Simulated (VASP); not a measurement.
# Electron bands of PbSe, by element

Clausthalite (PbSe) in the cubic space group Fm3̄m, with a = 6.121 Å. Computed with r²SCAN in VASP (7 × 7 × 7 k-points). The size of the dots shows how much of each state lies on each element, as shares of the weight projected on atoms.

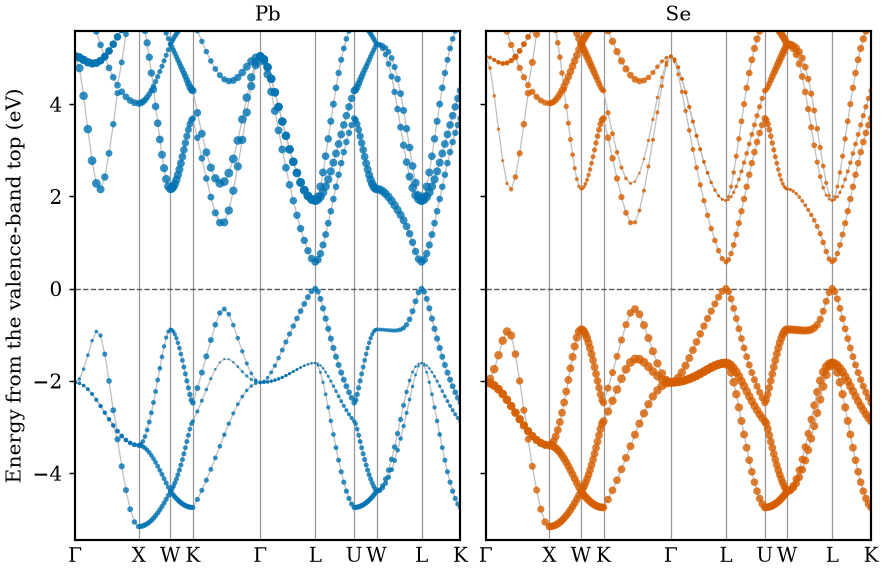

At the valence-band top, at L, 61 % of the weight lies on Se and 39 % on Pb. At the conduction-band bottom, at L, 70 % of the weight lies on Pb and 30 % on Se. Both band edges lie at L on this path. The smallest gap on the path, 0.58 eV, is a vertical one to within 0.01 eV. No spin–orbit coupling is included, which for Pb changes the bands noticeably.

Measured cost: 2.2 min on 2 MPI ranks of Intel Xeon Platinum 8259CL at 2.50GHz (Skylake/Cascade Lake), shared host (VASP, SCF and bands, r2SCAN, PbSe, 2 atoms, k-mesh 7×7×7, cutoff 400 eV).
